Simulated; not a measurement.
# Te4Pt3: relaxation and properties, part 4 of 4

The task, for Te4Pt3: find the equilibrium cell and see whether it has a gap, which orbitals make up the states near it and how charge is shared.

DFT LDA, scalar-relativistic, plane waves, PAW. Earlier steps stand in the parts before.

## Step 5: Bands, states and charges

File input.yaml:

```yaml
crystal:
  lattice:
    - [1.9846525431, 1.14583968, 11.6315807475]
    - [-1.9846525431, 1.14583968, 11.6315807475]
    - [0.0, -2.2916793599, 11.6315807476]
  atoms:
    - { symbol: Te, position: [0.4449649689, 0.4449649689, 0.4449649689] }
    - { symbol: Te, position: [0.5550350311, 0.5550350311, 0.5550350311] }
    - { symbol: Te, position: [0.2942930674, 0.2942930674, 0.2942930674] }
    - { symbol: Te, position: [0.7057069326, 0.7057069326, 0.7057069326] }
    - { symbol: Pt, position: [0.0, 0.0, 0.0] }
    - { symbol: Pt, position: [0.1462774822, 0.1462774822, 0.1462774822] }
    - { symbol: Pt, position: [0.8537225178, 0.8537225178, 0.8537225178] }
basis:
  ecutwfc: 420
kpoints:
  mp_grid: { grid: [12, 12, 12] }
  band_path:
    path:
      - [[0.0, 0.0, 0.0], [0.5, 0.5, 0.5], [0.82686371, 0.17313629, 0.5]]
      - [[0.5, -0.17313629, 0.17313629], [0.5, 0.0, 0.0], [0.0, 0.0, 0.0], [0.33656814, -0.33656814, 0.0]]
      - [[0.66343186, 0.0, 0.33656814], [0.5, 0.0, 0.5], [0.0, 0.0, 0.0]]
    npoints: 14
hamiltonian:
  xc: lda
scf:
  occupations: { method: gaussian, width: 0.1 }
  n_extra_bands: 17
output:
  forces: true
  stress: true
  eigenvalues: true
  populations: true
  dos: { projected: true, de: 0.02, nscf_kmesh: { grid: [18, 18, 18] } }
  bader: true
```

The run is started by

```sh
$ dft run input.yaml --threads 2 --pin off --max-ram 5120MiB --backend cpu --events-out ev --progress --plain --runs-dir out
```

What it wrote:

```text
Warning: RAYON_NUM_THREADS=2 ignored (pool sized by the plan → 2); use --threads N
basis.fft_grid_basis auto: the FFT boxes are laid along the combinations [[1, 0, -1], [0, 1, -1], [0, 0, 1]] of the cell's own vectors, 3.969, 3.969 and 11.855 Å long. The dense box has 27×27×80 points. Along the cell's own vectors, as sized, it would have 80×80×80, 8.78 times as many. Of the 12 symmetry operations that the crystal satisfies within crystal.symmetry.tolerance (time reversal apart; of a slab, those that keep its plane) the dense box along the cell's own vectors carries 12, and the one as laid loses 8 of those. basis.fft_grid_basis: typed keeps the cell's own vectors: state it where this run's energies or levels are differenced outside the engine with another run's, or held beside a run that keeps those vectors.
scf.n_extra_bands = 17 over 59 filled bands (N_el = 118.0): the run solves 76 bands
Engine: dft, x86_64-unknown-linux-gnu
Pseudopotentials: kind: paw
Pseudopotential: Te, paw, valence charge 16, recommended cutoff 420 eV (normal), Te.paw
Pseudopotential: Pt, paw, valence charge 18, recommended cutoff 420 eV (normal), Pt.paw
Functional definition: SPW92
  exchange = slater_x
  correlation = pw_c
Crystal: 7 atoms, lattice volume = 158.708 Å³
Basis set: ecut = 420 eV, 3117 PW (Γ), FFT grids on a1−a3, a2−a3, a3
Bands: 76, of which v1, the nominal top of the filled ones, is band 59 counted from 1 (58 counted from 0)
Symmetry: 12 space group operations
Space group: R-3m (ITA 166), of the structure as read, at distance tolerance 5.4e-5 Å
k-points: 189 of 1728
Non-local potential: Te, projectors of the file, l = 0: 2, l = 1: 2, l = 2: 2, l = 3: 2
Non-local potential: Pt, projectors of the file, l = 0: 3, l = 1: 2, l = 2: 2, l = 3: 1
PAW form: soft (Blöchl's): semilocal exchange-correlation on the pseudo side does not see the compensation charge
PAW frozen core: Te, regenerated for the run's functional, and the local potential with it (the file was generated under x = pbe(κ = 0.804, μ = 0.2195149727645171), c = pbe(β = 0.06672455060314922))
PAW frozen core: Pt, regenerated for the run's functional, and the local potential with it (the file was generated under x = pbe(κ = 0.804, μ = 0.2195149727645171), c = pbe(β = 0.06672455060314922))
PAW one-centre angular grid: Te, 590 points (default); XC on 64 Gauss nodes
PAW one-centre angular grid: Pt, 590 points (default); XC on 64 Gauss nodes
Initial density: superposition of atomic densities (neutral atoms: chi_scale 0, normalization atom), corrected by the library's trained network
Initial wavefunctions: pseudopotential atomic-orbital guess
Functional: x = slater, c = lda
SCF iter   1: F=—  HF=-64046.512760 eV  |F-HF|=—  |Δ(HF+E_count)|=         —  Δρ=6.53e-3  dr2=1.01e-1  ethr=1.77e-3  ⟨swp⟩=5.8  Hψ=55227  notcnv=0  defer=865
preconditioner: auto → LDOS  [metal: Δε(μ)=0.007 eV  Ē_g=10.316 eV  σ=0.100 eV  W_gap=0.04  n_scr=50 (ndim 8)  ℏωp=21.7 eV  f_vac=0.013  D(μ)=2.00/eV (n_scr^D=4)  β→1.0]
SCF iter   2: F=—  HF=-64046.507638 eV  |F-HF|=—  |Δ(HF+E_count)|=   5.12e-3  Δρ=3.98e-3  dr2=4.73e-2  ethr=8.56e-5  ⟨swp⟩=2.0  Hψ=26730  notcnv=0  defer=1942
SCF iter   3: F=—  HF=-64046.494676 eV  |F-HF|=—  |Δ(HF+E_count)|=   1.30e-2  Δρ=1.29e-3  dr2=4.12e-3  ethr=4.01e-5  ⟨swp⟩=2.0  Hψ=22334  notcnv=0  defer=1942
SCF iter   4: F=—  HF=-64046.493376 eV  |F-HF|=—  |Δ(HF+E_count)|=   1.30e-3  Δρ=1.78e-4  dr2=4.93e-5  ethr=3.50e-6  ⟨swp⟩=2.0  Hψ=21195  notcnv=0  defer=1942
SCF iter   5: F=—  HF=-64046.493379 eV  |F-HF|=—  |Δ(HF+E_count)|=   3.16e-6  Δρ=6.56e-5  dr2=9.97e-6  ethr=4.18e-8  ⟨swp⟩=2.0  Hψ=21582  notcnv=0  defer=1773
SCF iter   6: F=—  HF=-64046.493377 eV  |F-HF|=—  |Δ(HF+E_count)|=   1.64e-6  Δρ=1.15e-5  dr2=2.11e-7  ethr=8.45e-9  ⟨swp⟩=2.0  Hψ=17209  notcnv=0  defer=1771
SCF iter   7: F=-64046.493377 eV  HF=-64046.493377 eV  |F-HF|=4.10e-9  |Δ(HF+E_count)|=   1.15e-8  Δρ=3.25e-6  dr2=1.48e-8  ethr=8.47e-11  ⟨swp⟩=11.4  Hψ=72875  notcnv=0
SCF 1 converged in 7 iterations: F = -64046.493377 eV  dr2 = 1.48e-8
NSCF: frozen V_eff on 101 k-points
NSCF: frozen V_eff on 580 k-points
SCF converged after 7 iterations
Free energy (F): -64046.493377 eV
Harris-Foulkes:  -64046.493377 eV  (|F-HF|=4.10e-9)
Internal energy: -64046.483426 eV  (E = F + TS)
E sigma→0 (E₀):  -64046.488402 eV
Entropy (-TS):   -0.009951 eV (-1.422 meV/atom)
Fermi energy:    14.471338 eV
--- Per-component energies (eV) ---
  E_band       = -1592.290612
  E_kinetic    = 2653.075183
  E_local      = -11378.995781  (includes V_loc(G=0)·N_el)
  E_nonlocal   = -599.049108
  E_hartree    = 5743.471973
  E_xc         = -1282.010350
  E_vxc        = -1334.835834  (∫ρ·V_xc dr)
  E_paw        = -45575.671853  (= ΣΔE_a)
  E_vpaw       = -2419.427950  (= ΣTr[D̂ρ^β])
  E_aug_tail   = -0.000273  (compensation charges beyond the density's cutoff)
  E_ewald      = -13611.409471
  E_core_change = 4.106253  (= ΣΔE_core)
  E_smearing   = -0.009951  (= −TS)
  E_closure    = -0.000000  (closes the sum)
  Σ components = -64046.493377   (vs F -64046.493377, Δ=0.00e0)
--- Forces (eV/Å), atoms counted from 1 ---
  atom   1  Te     0.00000000    -0.00000000    -0.00030556
  atom   2  Te     0.00000000     0.00000000     0.00030556
  atom   3  Te     0.00000000    -0.00000000    -0.00047495
  atom   4  Te     0.00000000     0.00000000     0.00047495
  atom   5  Pt     0.00000000     0.00000000     0.00000000
  atom   6  Pt     0.00000000     0.00000000     0.00146646
  atom   7  Pt     0.00000000    -0.00000000    -0.00146646
  max |Σ_I F_I| component: 4.34e-19 eV/Å
--- Stress (GPa, compression-positive) ---
       -0.005574       0.000000       0.000000
        0.000000      -0.005574       0.000000
        0.000000       0.000000       0.006443
  P = ⅓ Tr σ = -0.0016 GPa (-0.016 kbar)
--- Band table (eV; the first three rows and the last of 189) ---
  k-point 0: bands = ["-84.7087", "-84.1148", "-84.0902", "-38.8702", "-38.8702", "-38.7922", "-38.3777", "-38.3777", "-38.2290", "-38.2290", "-38.1837", "-38.0794", "-22.8087", "-22.8087", "-22.8069", "-22.8069", "-22.7939", "-22.7939", "-22.7922", "-22.7922", "-22.7897", "-22.7897", "-22.7879", "-22.7879", "-22.7798", "-22.7798", "-22.7791", "-22.7791", "-22.7787", "-22.7787", "-22.7774", "-22.7741", "0.5313", "1.5284", "1.6032", "3.3271", "7.5166", "8.8013", "8.8013", "8.8603", "8.8603", "9.4613", "9.4613", "9.4658", "9.8308", "10.7364", "10.7364", "11.3444", "11.3444", "12.4184", "12.5318", "12.5318", "12.6298", "12.7547", "13.8672", "13.8672", "15.0944", "15.0944", "15.7663", "16.5441", "16.5441", "16.7546", "16.7546", "16.7916", "17.8569", "19.3539", "19.4470", "20.1841", "20.4311", "20.4311", "20.9811", "20.9811", "22.5250", "22.5250", "22.6633", "23.0271"]
  k-point 1: bands = ["-84.7087", "-84.1144", "-84.0906", "-38.8705", "-38.8703", "-38.7922", "-38.3789", "-38.3776", "-38.2388", "-38.2279", "-38.1743", "-38.0794", "-22.8085", "-22.8084", "-22.8070", "-22.8067", "-22.7940", "-22.7938", "-22.7925", "-22.7919", "-22.7903", "-22.7894", "-22.7877", "-22.7870", "-22.7801", "-22.7800", "-22.7797", "-22.7792", "-22.7785", "-22.7781", "-22.7771", "-22.7738", "0.6093", "1.5760", "1.6720", "3.3173", "7.5974", "8.7237", "8.8250", "8.8547", "8.8831", "9.3363", "9.5603", "9.5941", "9.8297", "10.6599", "10.6930", "11.2151", "11.2420", "12.1861", "12.4407", "12.5340", "12.7981", "12.8023", "13.7719", "13.7729", "14.4742", "15.1425", "15.4855", "16.0052", "16.2055", "16.7219", "17.0936", "17.0952", "18.3519", "19.3413", "19.7029", "19.8243", "20.3424", "20.6651", "21.2415", "21.3759", "21.6495", "22.0762", "22.7721", "23.2487"]
  k-point 2: bands = ["-84.7087", "-84.1133", "-84.0917", "-38.8713", "-38.8705", "-38.7922", "-38.3822", "-38.3774", "-38.2574", "-38.2250", "-38.1568", "-38.0798", "-22.8081", "-22.8079", "-22.8073", "-22.8064", "-22.7945", "-22.7936", "-22.7932", "-22.7912", "-22.7909", "-22.7887", "-22.7873", "-22.7855", "-22.7812", "-22.7803", "-22.7801", "-22.7790", "-22.7784", "-22.7772", "-22.7764", "-22.7732", "0.8363", "1.7223", "1.8570", "3.2884", "7.8068", "8.5330", "8.7976", "8.8807", "8.9727", "9.1977", "9.6904", "9.8328", "9.9411", "10.3538", "10.5989", "11.0005", "11.0539", "11.6303", "12.2912", "12.4733", "12.7150", "12.9814", "13.5174", "13.5634", "13.7388", "14.6189", "15.0215", "15.6283", "15.8322", "16.3865", "17.0925", "17.4857", "18.4409", "19.4157", "19.9182", "20.3465", "20.4539", "20.5970", "21.1648", "21.5188", "22.0321", "22.4096", "22.8352", "23.1307"]
  k-point 188: bands = ["-84.7087", "-84.1148", "-84.0902", "-38.8702", "-38.8702", "-38.7922", "-38.3777", "-38.3777", "-38.2290", "-38.2290", "-38.1837", "-38.0794", "-22.8088", "-22.8088", "-22.8068", "-22.8068", "-22.7940", "-22.7940", "-22.7921", "-22.7921", "-22.7897", "-22.7897", "-22.7880", "-22.7878", "-22.7797", "-22.7797", "-22.7795", "-22.7795", "-22.7784", "-22.7784", "-22.7774", "-22.7741", "0.6199", "1.0648", "2.2047", "3.0288", "8.2630", "8.4329", "8.8280", "8.8280", "8.8305", "8.8305", "9.4658", "9.4658", "10.0502", "10.7346", "10.7346", "11.3477", "11.3477", "12.0982", "12.5229", "12.5229", "12.7017", "13.8069", "13.8446", "13.8446", "14.6061", "15.3278", "15.3278", "15.9471", "15.9471", "17.2184", "17.2184", "17.5119", "17.8468", "18.7128", "20.1958", "20.2127", "20.2150", "20.2150", "21.0698", "21.0698", "22.0771", "22.2665", "22.3811", "22.3811"]
--- Löwdin populations: 7 sites ---
  site symbol       q [e]
     0     Te     15.9069
     1     Te     15.9069
     2     Te     15.9551
     3     Te     15.9551
     4     Pt     17.7884
     5     Pt     17.9011
     6     Pt     17.9011
  spilling = 0.005807 (of n_electrons = 118.000000)
--- Bader charges: 7 sites ---
  site symbol  charge [e]  shift [e]
     0     Te      0.4014     0.0013
     1     Te      0.4014     0.0013
     2     Te      0.2838     0.0005
     3     Te      0.2838     0.0005
     4     Pt     -0.5432     0.0009
     5     Pt     -0.4135     0.0013
     6     Pt     -0.4136     0.0013
  estimated error of the sums over rays = 4.0e-4 e
```

Wall time 3 min (2 threads of Intel Xeon Platinum 8488C (Sapphire Rapids), shared host); peak memory 3.5 GiB.

Site by site:

```tsv
atom	Löwdin electrons	Bader charge (e)	Bader volume (Å³)
Te1	15.91	+0.40	24.1
Te2	15.91	+0.40	24.1
Te3	15.96	+0.28	25.4
Te4	15.96	+0.28	25.4
Pt5	17.79	-0.54	20.8
Pt6	17.90	-0.41	19.5
Pt7	17.90	-0.41	19.5
```

The Löwdin counts miss 0.69 of the 118 electrons, which the atomic orbitals do not span, so they are no charges.

From bands.tsv, the levels nearest the Fermi level at the path's corners, in eV from the Fermi level:

| point | band 56 | band 57 | band 58 | band 59 | band 60 | band 61 | band 62 | band 63 |
| --- | --- | --- | --- | --- | --- | --- | --- | --- |
| Γ | -0.60 | 0.62 | 0.62 | 1.29 | 2.07 | 2.07 | 2.28 | 2.28 |
| T | -0.63 | 0.14 | 0.86 | 0.86 | 1.48 | 1.48 | 2.75 | 2.75 |
| H2 | -2.07 | -1.94 | -1.32 | -1.13 | -0.84 | 0.57 | 1.23 | 2.07 |
| H0 | -2.07 | -1.94 | -1.32 | -1.13 | -0.84 | 0.57 | 1.23 | 2.07 |
| L | -2.44 | -1.78 | -1.67 | -0.89 | -0.58 | 0.89 | 1.70 | 1.86 |
| Γ | -0.60 | 0.62 | 0.62 | 1.29 | 2.07 | 2.07 | 2.28 | 2.28 |
| S0 | -2.10 | -1.92 | -1.38 | -1.00 | -0.95 | 0.58 | 1.26 | 2.06 |
| S2 | -2.10 | -1.92 | -1.38 | -1.00 | -0.95 | 0.58 | 1.26 | 2.06 |
| F | -2.26 | -1.77 | -1.62 | -1.40 | 0.10 | 0.92 | 1.38 | 2.67 |
| Γ | -0.60 | 0.62 | 0.62 | 1.29 | 2.07 | 2.07 | 2.28 | 2.28 |

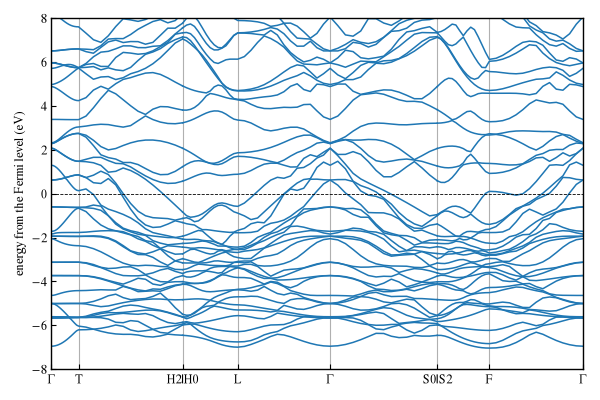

Bands along the path. Deeper bands lie below the window drawn.

States per cell in windows of 1 eV, from dos.tsv and pdos.tsv (zero at the Fermi level):

| from | to | total | Te 5p | Pt 6s | Pt 5d |
| --- | --- | --- | --- | --- | --- |
| -7 | -6 | 4.53 | 2.32 | 0.77 | 1.25 |
| -6 | -5 | 7.87 | 3.01 | 0.27 | 4.39 |
| -5 | -4 | 7.81 | 2.07 | 0.27 | 5.15 |
| -4 | -3 | 8.09 | 1.68 | 0.20 | 5.91 |
| -3 | -2 | 7.89 | 2.13 | 0.18 | 5.31 |
| -2 | -1 | 6.51 | 2.42 | 0.18 | 3.59 |
| -1 | 0 | 3.29 | 2.11 | 0.09 | 0.82 |
| 0 | 1 | 2.51 | 1.50 | 0.08 | 0.69 |
| 1 | 2 | 3.82 | 2.36 | 0.12 | 1.02 |
| 2 | 3 | 2.28 | 1.30 | 0.21 | 0.57 |
| 3 | 4 | 2.17 | 0.76 | 0.66 | 0.22 |
| 4 | 5 | 3.29 | 0.72 | 0.90 | 0.15 |
| 5 | 6 | 3.42 | 0.27 | 0.36 | 0.06 |

A further 72 or so states lie below the table's range.

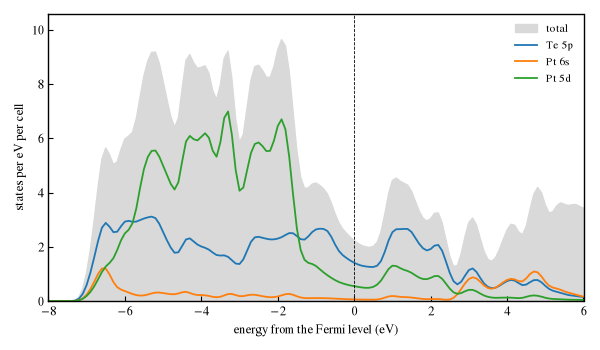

Total and projected density of states, smoothed over about 0.40 eV.

## Step 6: Summary of results

This closing draws on all 4 parts. Changes of volume or cell count from the first structure of part 1.

```
                                                               quantity                                                                        value
                                            relaxed cell (conventional)  a = 3.969 Å, b = 3.969 Å, c = 34.895 Å, α = 90.00°, β = 90.00°, γ = 120.00°
                                                   space group (0.01 Å)                                                               R-3m (No. 166)
                                                                 volume                                                                22.67 Å³/atom
formation energy (elements from runs with the same settings, not shown)                                                                -0.39 eV/atom
                                                                    gap                                                                 none (metal)
                                              states at the Fermi level                                                         2.20 per eV per cell
                                                          Bader charges                                       Te +0.28 to +0.40, Pt -0.54 to -0.41 e
```

What this shows: Relaxation lowered the volume by 2.3 %. LDA usually gives cells that are too small. A measured lattice constant a of Te4Pt3 is 3.99 Å (“Unveiling the Mechanisms Ruling the Efficient Hydrogen Evolution Reaction with Mitrofanovite Pt3Te4”, 2021, pmc:8436201); the calculated 3.969 Å misses it by -0.5 %. A measured lattice constant c of Te4Pt3 is 35.4 Å (“Unveiling the Mechanisms Ruling the Efficient Hydrogen Evolution Reaction with Mitrofanovite Pt3Te4”, 2021, pmc:8436201); the calculated 34.895 Å misses it by -1.4 %. That is the cell relaxed with LDA, without thermal expansion or zero-point motion. There is no gap at this level. Of the projected weight within 0.25 eV of the Fermi level, the largest part is Te 5p (67 %) and Pt 5d (26 %). Charge transfer between the atoms is moderate (Bader charges up to 0.5 e). Spin-orbit coupling is left out, which matters for the bands of Pt, Te.
